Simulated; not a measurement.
**Single-point calculation, with input and output: ThRhSi₃**

System: ThRhSi₃ (5 atoms in the cell).
Method: DFT PBE, scalar-relativistic, plane waves, PAW, no spin polarisation.

The structure derives from a Materials Project entry. Figures and captions count atoms from 1; the log counts them from 0 in places.

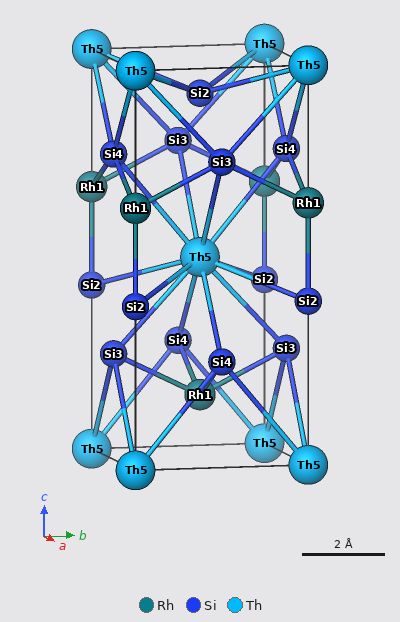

Fig. 1: The input geometry (ball-and-stick view of the cell 2 times as large as that of the calculation, set on its symmetry axes, seen slightly off an axis; atoms are numbered from 1 in the order of the input).

## Input file
```yaml
crystal:
  lattice:
    - [-2.1965075303, 2.1965075303, 4.9636159676]
    - [2.1965075303, -2.1965075303, 4.9636159676]
    - [2.1965075303, 2.1965075303, -4.9636159676]
  atoms:
    - { symbol: Rh, position: [0.6555858, 0.6555858, 0.0] }
    - { symbol: Si, position: [0.40969052, 0.40969052, 0.0] }
    - { symbol: Si, position: [0.26437838, 0.76437838, 0.5] }
    - { symbol: Si, position: [0.76437838, 0.26437838, 0.5] }
    - { symbol: Th, position: [0.99996693, 0.99996693, 0.0] }
basis:
  ecutwfc: 420
  ecutrho_ratio: 4
kpoints:
  mp_grid: { grid: [6, 6, 6] }
hamiltonian:
  xc: pbe
scf:
  occupations: { method: gaussian, width: 0.05 }
output:
  forces: true
  stress: true
  eigenvalues: true
```

Run on 8 threads of Arm Neoverse V1, 24 GiB of memory available, shared host.

Launch command:
```bash
dft run input.yaml --threads 8 --pin off --max-ram 12288MiB --backend cpu --events-out ev --progress --plain --runs-dir out
```

## What the program printed
```
Engine: dft, aarch64-unknown-linux-gnu
Pseudopotentials: kind: paw
Pseudopotential: Rh, paw, valence charge 17, recommended cutoff 420 eV (normal), Rh.paw
Pseudopotential: Si, paw, valence charge 4, recommended cutoff 420 eV (normal), Si.paw
Pseudopotential: Th, paw, valence charge 12, recommended cutoff 420 eV (normal), Th.paw
Functional definition: PBE
  parameter kappa = 0.804
  parameter beta = 0.06672455060314922
  exchange = pbe_x(kappa = kappa, mu = beta*pi^2/3)
  correlation = pbe_c(beta = beta)
Crystal: 5 atoms, lattice volume = 95.791 Å³
Basis set: ecut = 420 eV, 1889 PW (Γ), exchange–correlation on 80×80×80 points (8 copies of the dense FFT grid, shifted against one another)
Bands: 26, of which v1, the nominal top of the filled ones, is band 21 counted from 1 (20 counted from 0)
Symmetry: 8 space group operations
Space group: I4mm (ITA 107), of the structure as read, at distance tolerance 4.6e-5 Å
k-points: 30 of 216 (time reversal used)
Non-local potential: Rh, projectors of the file, l = 0: 3, l = 1: 2, l = 2: 2, l = 3: 1
Non-local potential: Si, projectors of the file, l = 0: 2, l = 1: 2, l = 2: 2
Non-local potential: Th, projectors of the file, l = 0: 3, l = 1: 2, l = 2: 2, l = 3: 3
PAW form: soft (Blöchl's): semilocal exchange-correlation on the pseudo side does not see the compensation charge
PAW one-centre angular grid: Rh, 590 points (default); XC on 64 Gauss nodes
PAW one-centre angular grid: Si, 110 points (default); XC on 64 Gauss nodes
PAW one-centre angular grid: Th, 590 points (default); XC on 64 Gauss nodes
Initial density: superposition of atomic densities (neutral atoms: chi_scale 0, normalization atom), corrected by the library's trained network
Initial wavefunctions: pseudopotential atomic-orbital guess
Functional: x = pbe(κ = 0.804, μ = 0.2195149727645171), c = pbe(β = 0.06672455060314922)
SCF iter   1: F=—  HF=-21547.842912 eV  |F-HF|=—  |Δ(HF+E_count)|=         —  Δρ=4.45e-3  dr2=2.28e-2  ethr=1.77e-3  ⟨swp⟩=5.8  Hψ=3420  notcnv=0
preconditioner: auto → Kerker (q_TF=auto, 2.368 Å⁻¹)  [metal: Δε(μ)=0.013 eV  Ē_g=8.131 eV  σ=0.050 eV  W_gap=0.15  n_scr=14 (ndim 8)  ℏωp=21.1 eV  f_vac=0.000  D(μ)=4.27/eV (n_scr^D=32)]
SCF iter   2: F=—  HF=-21547.843245 eV  |F-HF|=—  |Δ(HF+E_count)|=   3.33e-4  Δρ=2.58e-3  dr2=6.53e-3  ethr=5.55e-5  ⟨swp⟩=1.9  Hψ=1215  notcnv=0  defer=2
SCF iter   3: F=—  HF=-21547.843281 eV  |F-HF|=—  |Δ(HF+E_count)|=   3.58e-5  Δρ=1.51e-3  dr2=3.72e-3  ethr=1.59e-5  ⟨swp⟩=2.0  Hψ=1022  notcnv=0  defer=2
SCF iter   4: F=—  HF=-21547.842976 eV  |F-HF|=—  |Δ(HF+E_count)|=   3.05e-4  Δρ=3.14e-4  dr2=1.20e-4  ethr=9.08e-6  ⟨swp⟩=2.0  Hψ=994  notcnv=0  defer=2
SCF iter   5: F=—  HF=-21547.842968 eV  |F-HF|=—  |Δ(HF+E_count)|=   8.22e-6  Δρ=1.65e-4  dr2=4.08e-5  ethr=2.94e-7  ⟨swp⟩=2.0  Hψ=1073  notcnv=0  defer=2
SCF iter   6: F=—  HF=-21547.842961 eV  |F-HF|=—  |Δ(HF+E_count)|=   7.20e-6  Δρ=4.50e-5  dr2=2.96e-6  ethr=9.95e-8  ⟨swp⟩=2.7  Hψ=1043  notcnv=0  defer=2
SCF iter   7: F=-21547.842960 eV  HF=-21547.842960 eV  |F-HF|=9.36e-9  |Δ(HF+E_count)|=   2.03e-7  Δρ=6.30e-6  dr2=4.20e-8  ethr=2.44e-10  ⟨swp⟩=8.6  Hψ=4077  notcnv=0
SCF 1 converged in 7 iterations: F = -21547.842960 eV  dr2 = 4.20e-8
  greatest PAW one-centre occupation: 1.000 electrons in one spin orbital (limit 2), on the Rh atom at site 0 (counted from 0), in its partial waves of l = 0
```

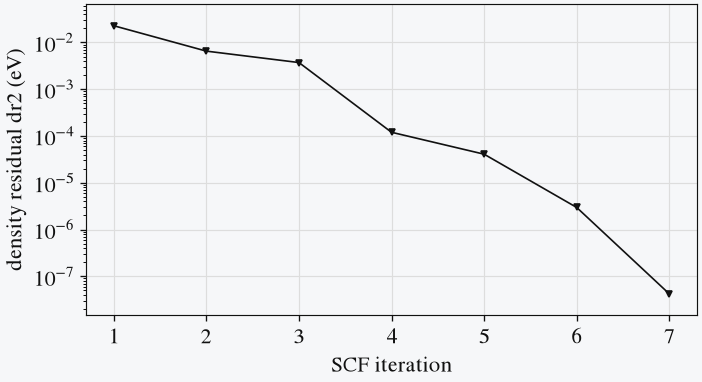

Fig. 2: Convergence of the self-consistent field: density residual dr2 against the SCF iteration. The residual falls at every step.

```
SCF converged after 7 iterations
Free energy (F): -21547.842960 eV
Harris-Foulkes:  -21547.842960 eV  (|F-HF|=9.36e-9)
Internal energy: -21547.837722 eV  (E = F + TS)
E sigma→0 (E₀):  -21547.840341 eV
Entropy (-TS):   -0.005239 eV (-1.048 meV/atom)
Fermi energy:    13.161969 eV
--- Per-component energies (eV) ---
  E_band       = -189.149138
  E_kinetic    = 917.819770
  E_local      = -3165.180466  (includes V_loc(G=0)·N_el)
  E_nonlocal   = 587.393842
  E_hartree    = 1196.332294
  E_xc         = -776.701681
  E_vxc        = -596.998910  (∫ρ·V_xc dr)
  E_paw        = -17173.280806  (= ΣΔE_a)
  E_vpaw       = -324.849579  (= ΣTr[D̂ρ^β])
  E_aug_tail   = 0.000889  (compensation charges beyond the density's cutoff)
  E_ewald      = -3134.221563
  E_smearing   = -0.005239  (= −TS)
  E_closure    = 0.000000  (closes the sum)
  Σ components = -21547.842960   (vs F -21547.842960, Δ=0.00e0)
--- Forces (eV/Å), atoms counted from 1 ---
  atom   1  Rh     0.00000000     0.00000000     0.30119858
  atom   2  Si     0.00000000    -0.00000000     0.14283119
  atom   3  Si    -0.00000000     0.00000000    -0.12517939
  atom   4  Si    -0.00000000    -0.00000000    -0.12517939
  atom   5  Th    -0.00000000     0.00000000    -0.19383594
  max |Σ_I F_I| component: 1.65e-4 eV/Å
--- Stress (GPa, compression-positive) ---
       -9.088316       0.000000      -0.000000
        0.000000      -9.088316      -0.000000
       -0.000000      -0.000000      -9.959291
  P = ⅓ Tr σ = -9.3786 GPa (-93.786 kbar)
--- Band table (eV; the first three rows and the last of 30) ---
  k-point 0: bands = ["-65.5420", "-33.4636", "-33.4529", "-33.4529", "-26.7941", "-4.8201", "-4.6273", "-4.6273", "1.6807", "6.7248", "6.7912", "8.2420", "8.2420", "9.4962", "9.5781", "10.2368", "10.5530", "11.3184", "11.3184", "12.8320", "12.8320", "13.8243", "13.9954", "14.6250", "14.7723", "14.7723"]
  k-point 1: bands = ["-65.5420", "-33.4635", "-33.4533", "-33.4533", "-26.7913", "-4.8073", "-4.7040", "-4.6834", "2.1626", "5.9637", "6.6087", "7.9887", "8.6665", "9.7702", "10.0568", "10.3659", "10.4359", "11.0898", "11.5047", "11.8910", "12.5019", "14.0897", "14.4535", "14.6149", "14.6565", "14.7795"]
  k-point 2: bands = ["-65.5419", "-33.4633", "-33.4539", "-33.4539", "-26.7858", "-4.8290", "-4.7929", "-4.7741", "3.3121", "5.0834", "5.9779", "8.0799", "8.9393", "9.3487", "9.4605", "10.2139", "10.8622", "11.0957", "11.1403", "11.3979", "14.0410", "14.1562", "14.4865", "14.6642", "14.8715", "15.0432"]
  k-point 29: bands = ["-65.5420", "-33.4638", "-33.4529", "-33.4529", "-26.7934", "-4.9217", "-4.6324", "-4.6324", "2.5736", "5.3412", "6.4566", "8.7052", "8.7052", "8.8057", "10.3020", "10.5387", "10.5387", "10.6528", "12.3770", "13.4578", "13.4578", "14.0301", "14.0998", "14.4936", "14.6441", "14.8250"]
```

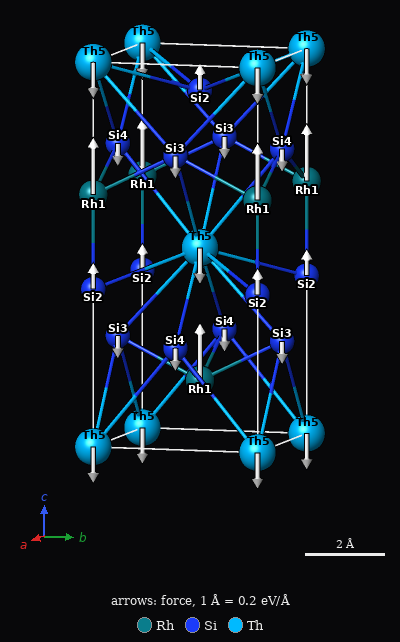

Fig. 3: Forces on the atoms as white arrows (ball-and-stick view of the cell 2 times as large as that of the calculation, set on its symmetry axes, seen slightly off an axis; atoms are numbered from 1 in the order of the input). The largest act on Rh1 (0.30 eV/Å); Th5 (0.19 eV/Å); Si2 (0.14 eV/Å); Si3, Si4 (0.13 eV/Å). The geometry is not a stationary point of this energy.

## Summary

```tsv
quantity	value
outcome	converged
space group (tolerance 0.01 Å)	I4mm (107)
electrons treated	41
free energy	−21547.8430 eV
Fermi energy	13.162 eV
gap on the k-point mesh	none (metallic)
pressure	−9.38 GPa
largest force (length of the vector)	0.301 eV/Å
wall time	1.9 s (CPU time 9.6 s)
peak memory	0.48 GiB
```

## Remarks

Spin–orbit coupling is left out, which matters for Th. The cell is under a tension of 9.4 GPa at this level, so it is not at its equilibrium volume.
